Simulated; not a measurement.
**Single-point calculation of Si$_{12}$F (charge +1)**

The run: single-point calculation of Si$_{12}$F (defect cell, 13 atoms in the cell, total charge +1). Method and program: DFT, PBE, plane waves, PAW, no spin polarisation.

The structure derives from a Materials Project entry.

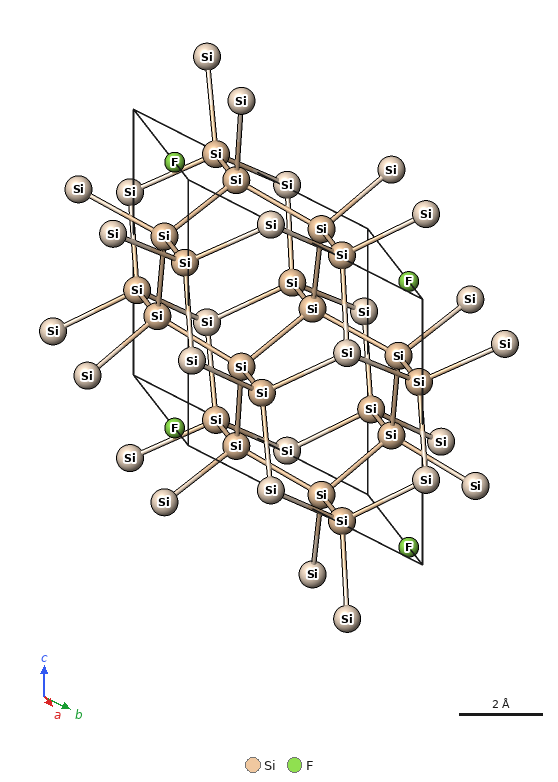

Figure 1. The structure (ball-and-stick view of the cell of the calculation, seen slightly off an axis; neighbours outside the cell are drawn fainter). An atom can appear more than once, as a periodic image.

**Input file**
```yaml
crystal:
  lattice:
    - [0.0, 0.0, -6.3650227274]
    - [5.7769209522, 3.3353068669, 0.0]
    - [1.0e-10, -6.6706137337, 0.0]
  atoms:
    - { symbol: Si, position: [0.9361913932, 0.3289511873, 0.3289511873] }
    - { symbol: Si, position: [0.9361913932, 0.0, 0.6710488127] }
    - { symbol: Si, position: [0.9361913932, 0.6710488127, 0.0] }
    - { symbol: Si, position: [0.4346594802, 0.6629158368, 0.6629158368] }
    - { symbol: Si, position: [0.4346594802, 0.3370841632, 0.0] }
    - { symbol: Si, position: [0.4346594802, 1.0, 0.3370841632] }
    - { symbol: Si, position: [0.5638086068, 0.3289511873, 0.3289511873] }
    - { symbol: Si, position: [0.5638086068, 0.0, 0.6710488127] }
    - { symbol: Si, position: [0.5638086068, 0.6710488127, 0.0] }
    - { symbol: Si, position: [0.0653405198, 0.6629158368, 0.6629158368] }
    - { symbol: Si, position: [0.0653405198, 0.3370841632, 0.0] }
    - { symbol: Si, position: [0.0653405198, 1.0, 0.3370841632] }
    - { symbol: F, position: [0.75, 0.0, 0.0] }
  host:
    lattice:
      - [3.8512806348, 0.0, 0.0]
      - [-1.9256403174, 3.3353068669, 0.0]
      - [0.0, 0.0, 6.3650227274]
    atoms:
      - { symbol: Si, position: [0.3333333333, 0.6666666667, 0.0629309403] }
      - { symbol: Si, position: [0.6666666667, 0.3333333333, 0.5629309403] }
      - { symbol: Si, position: [0.3333333333, 0.6666666667, 0.4370690597] }
      - { symbol: Si, position: [0.6666666667, 0.3333333333, 0.9370690597] }
total_charge: 1
basis:
  ecutwfc: 420
  xc_grid: 2
kpoints:
  mp_grid: { grid: [3, 3, 3], shift: [0.0, 0.0, 0.0] }
hamiltonian:
  xc: pbe
scf:
  occupations: { method: gaussian, width: 0.02 }
  mixing: { preconditioner: none }
  algorithm: density_mixing
  n_extra_bands: 1
output:
  forces: true
  eigenvalues: true
```

Machine: 4 threads of Arm Neoverse N1, 16 GiB of memory available, shared host.

Launch command:
```bash
dft run input.yaml --threads 4 --pin off --max-ram 8192MiB --backend cpu --events-out ev --progress --plain --runs-dir out
```

**What the program printed**
```
scf.n_extra_bands = 1 over 27 filled bands (N_el = 54.0): the run solves 28 bands
Engine: dft, aarch64-unknown-linux-gnu
Pseudopotentials: kind: paw
Pseudopotential: Si, paw, valence charge 4, recommended cutoff 420 eV (normal), Si.paw
Pseudopotential: F, paw, valence charge 7, recommended cutoff 420 eV (normal), F.paw
Functional definition: PBE
  parameter kappa = 0.804
  parameter beta = 0.06672455060314922
  exchange = pbe_x(kappa = kappa, mu = beta*pi^2/3)
  correlation = pbe_c(beta = beta)
Crystal: 13 atoms, lattice volume = 245.280 Å³
Basis set: ecut = 420 eV, 4797 PW (Γ), exchange–correlation on 90×90×90 points (8 copies of the dense FFT grid, shifted against one another)
Bands: 28, of which v1, the nominal top of the filled ones, is band 27 counted from 1 (26 counted from 0)
Symmetry: 12 space group operations
Space group: P-62m (ITA 189), of the structure as read, at distance tolerance 6.3e-5 Å
k-points: 6 of 27 (time reversal used)
Non-local potential: Si, projectors of the file, l = 0: 2, l = 1: 2, l = 2: 2
Non-local potential: F, projectors of the file, l = 0: 2, l = 1: 2, l = 2: 1
PAW form: soft (Blöchl's): semilocal exchange-correlation on the pseudo side does not see the compensation charge
PAW one-centre angular grid: Si, 110 points (default); XC on 64 Gauss nodes
PAW one-centre angular grid: F, 110 points (default); XC on 64 Gauss nodes
Initial density: superposition of atomic densities (neutral atoms scaled as one to the charged cell's electrons: chi_scale 0, normalization atom), corrected by the library's trained network
Initial wavefunctions: pseudopotential atomic-orbital guess
Functional: x = pbe(κ = 0.804, μ = 0.2195149727645171), c = pbe(β = 0.06672455060314922)
SCF iter   1: F=—  HF=-8442.624506 eV  |F-HF|=—  |Δ(HF+E_count)|=         —  Δρ=2.75e-2  dr2=2.18e0  ethr=1.77e-3  ⟨swp⟩=7.2  Hψ=870  notcnv=0
SCF iter   2: F=—  HF=-8443.104425 eV  |F-HF|=—  |Δ(HF+E_count)|=   4.80e-1  Δρ=5.45e-2  dr2=8.40e0  ethr=1.77e-3  ⟨swp⟩=4.3  Hψ=486  notcnv=0  recentre
SCF iter   3: F=—  HF=-8442.181221 eV  |F-HF|=—  |Δ(HF+E_count)|=   9.23e-1  Δρ=9.29e-3  dr2=2.64e-1  ethr=1.77e-3  ⟨swp⟩=3.2  Hψ=465  notcnv=0
SCF iter   4: F=—  HF=-8442.130284 eV  |F-HF|=—  |Δ(HF+E_count)|=   5.09e-2  Δρ=3.07e-3  dr2=3.85e-2  ethr=4.89e-4  ⟨swp⟩=1.7  Hψ=255  notcnv=0
SCF iter   5: F=—  HF=-8442.124365 eV  |F-HF|=—  |Δ(HF+E_count)|=   5.92e-3  Δρ=9.69e-4  dr2=5.74e-3  ethr=7.13e-5  ⟨swp⟩=2.0  Hψ=267  notcnv=0
SCF iter   6: F=—  HF=-8442.124000 eV  |F-HF|=—  |Δ(HF+E_count)|=   3.65e-4  Δρ=8.36e-4  dr2=2.66e-3  ethr=1.06e-5  ⟨swp⟩=2.2  Hψ=305  notcnv=0
SCF iter   7: F=—  HF=-8442.123745 eV  |F-HF|=—  |Δ(HF+E_count)|=   2.55e-4  Δρ=6.96e-4  dr2=1.65e-3  ethr=4.93e-6  ⟨swp⟩=1.0  Hψ=168  notcnv=0
SCF iter   8: F=—  HF=-8442.123556 eV  |F-HF|=—  |Δ(HF+E_count)|=   1.89e-4  Δρ=5.26e-4  dr2=8.98e-4  ethr=3.05e-6  ⟨swp⟩=1.0  Hψ=168  notcnv=0
SCF iter   9: F=—  HF=-8442.123436 eV  |F-HF|=—  |Δ(HF+E_count)|=   1.20e-4  Δρ=2.67e-4  dr2=2.29e-4  ethr=1.66e-6  ⟨swp⟩=1.5  Hψ=173  notcnv=0
SCF iter  10: F=—  HF=-8442.123397 eV  |F-HF|=—  |Δ(HF+E_count)|=   3.87e-5  Δρ=2.54e-5  dr2=2.19e-6  ethr=4.25e-7  ⟨swp⟩=2.0  Hψ=253  notcnv=0
SCF iter  11: F=—  HF=-8442.123344 eV  |F-HF|=—  |Δ(HF+E_count)|=   5.34e-5  Δρ=4.66e-6  dr2=3.07e-8  ethr=1.85e-10  ⟨swp⟩=3.8  Hψ=864  notcnv=0
SCF iter  12: F=-8442.123344 eV  HF=-8442.123344 eV  |F-HF|=3.21e-9  |Δ(HF+E_count)|=   3.00e-9  Δρ=1.39e-6  dr2=4.01e-9  ethr=5.69e-11  ⟨swp⟩=2.5  Hψ=672  notcnv=0
SCF 1 converged in 12 iterations: F = -8442.123344 eV  dr2 = 4.01e-9
  greatest PAW one-centre occupation: 0.936 electrons in one spin orbital (limit 2), on the F atom at site 12 (counted from 0), in its partial waves of l = 0
```

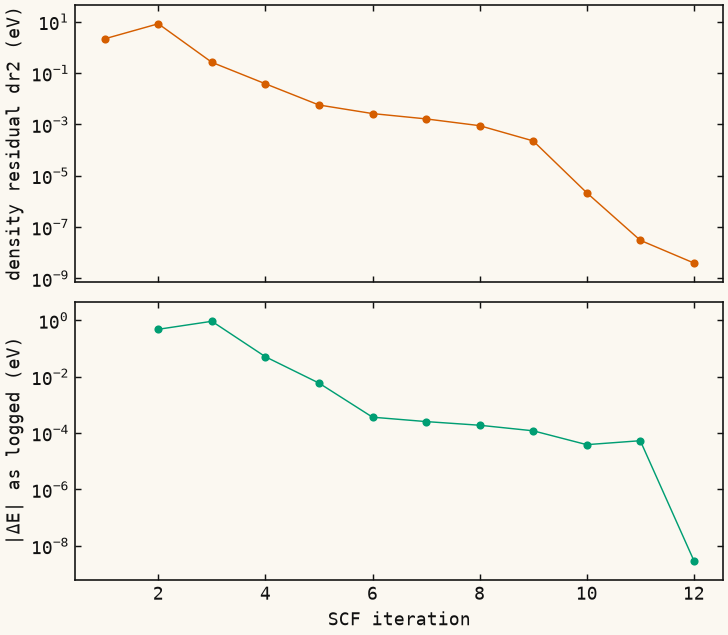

Figure 2. Convergence of the self-consistent field: density residual dr2 and size of the energy change against the SCF iteration. The residual comes down, with one marked jump up, by a factor of about 4, at step 2.

```
SCF converged after 12 iterations
Free energy (F): -8442.123344 eV
Harris-Foulkes:  -8442.123344 eV  (|F-HF|=3.21e-9)
Internal energy: -8442.117230 eV  (E = F + TS)
E sigma→0 (E₀):  -8442.120287 eV
Entropy (-TS):   -0.006113 eV (-0.470 meV/atom)
Fermi energy:    5.400481 eV
--- Per-component energies (eV) ---
  E_band       = 30.990692
  E_kinetic    = 674.386064
  E_local      = -1201.118308  (includes V_loc(G=0)·N_el)
  E_nonlocal   = 380.433626
  E_hartree    = 459.794887
  E_xc         = -731.052357
  E_vxc        = -648.867109  (∫ρ·V_xc dr)
  E_paw        = -6351.432393  (= ΣΔE_a)
  E_vpaw       = -93.433731  (= ΣTr[D̂ρ^β])
  E_aug_tail   = 0.002113  (compensation charges beyond the density's cutoff)
  E_ewald      = -1673.130861
  E_smearing   = -0.006113  (= −TS)
  E_closure    = 0.000000  (closes the sum)
  E_deformation_potential = 12.679446  (in the stress; not in F)
  Σ components = -8442.123344   (vs F -8442.123344, Δ=0.00e0)
--- Forces (eV/Å), atoms counted from 1 ---
  atom   1  Si     0.00393975    -0.00227462    -0.00262450
  atom   2  Si    -0.00000000     0.00454923    -0.00262450
  atom   3  Si    -0.00393975    -0.00227462    -0.00262450
  atom   4  Si     0.00030173    -0.00017420    -0.00104571
  atom   5  Si    -0.00030173    -0.00017420    -0.00104571
  atom   6  Si    -0.00000000     0.00034841    -0.00104571
  atom   7  Si     0.00393975    -0.00227462     0.00262450
  atom   8  Si    -0.00000000     0.00454923     0.00262450
  atom   9  Si    -0.00393975    -0.00227462     0.00262450
  atom  10  Si     0.00030173    -0.00017420     0.00104571
  atom  11  Si    -0.00030173    -0.00017420     0.00104571
  atom  12  Si    -0.00000000     0.00034841     0.00104571
  atom  13  F      0.00000000     0.00000000    -0.00000000
  max |Σ_I F_I| component: 3.99e-17 eV/Å
--- Band table (eV; the first three rows and the last of 6) ---
  k-point 0: bands = ["-16.6226", "-5.4029", "-3.4047", "-2.7806", "-2.7806", "-2.4755", "-2.4755", "-0.4929", "-0.0419", "-0.0419", "-0.0029", "-0.0029", "1.1473", "1.2482", "1.2482", "1.4885", "1.9784", "2.9905", "2.9905", "3.3049", "4.1309", "4.1309", "4.6697", "5.0638", "5.0638", "6.0712", "6.5361", "6.5361"]
  k-point 1: bands = ["-16.6224", "-5.0379", "-3.9601", "-3.4603", "-2.9749", "-1.8922", "-1.7087", "-1.2588", "-0.9425", "-0.4685", "0.3187", "0.8660", "1.1099", "1.7827", "2.0940", "2.3342", "2.5160", "2.8748", "3.2645", "3.6168", "3.7008", "4.3479", "4.3715", "4.5389", "4.7001", "4.9050", "5.6065", "5.8217"]
  k-point 2: bands = ["-16.6222", "-4.4205", "-4.4205", "-4.1148", "-2.2984", "-2.0371", "-2.0371", "-1.0869", "-1.0869", "-0.6797", "0.9393", "0.9393", "1.3586", "2.0322", "2.1527", "2.1527", "2.4452", "2.4452", "3.0921", "3.7926", "4.1932", "4.1932", "4.5851", "4.8860", "4.8860", "5.3747", "5.3876", "5.3876"]
  k-point 5: bands = ["-16.6221", "-4.0793", "-4.0793", "-3.8593", "-3.0983", "-3.0983", "-2.9613", "-0.1578", "-0.1578", "-0.0075", "0.9512", "0.9512", "0.9891", "1.7462", "1.7462", "2.1493", "3.0527", "3.0527", "3.2474", "4.0793", "4.3587", "4.3587", "4.7146", "4.7146", "4.8253", "4.9279", "5.3257", "5.3257"]
```

**Key numbers**

```json
{"quantity": "outcome", "value": "converged"}
{"quantity": "electrons treated", "value": "54"}
{"quantity": "free energy", "value": "−8442.1233 eV"}
{"quantity": "Fermi energy", "value": "5.400 eV"}
{"quantity": "gap on the k-point mesh", "value": "none (metallic)"}
{"quantity": "largest force (length of the vector)", "value": "0.005 eV/Å"}
{"quantity": "wall time", "value": "3.1 s (CPU time 11 s)"}
{"quantity": "peak memory", "value": "0.52 GiB"}
```

**Notes**

Settings chosen away from the usual ones: scf.mixing.preconditioner set to none; scf.algorithm set to density_mixing; scf.n_extra_bands set to 1. The cell is charged and computed with a neutralising background, so its energy and pressure depend on the cell and aren't those of a real crystal.
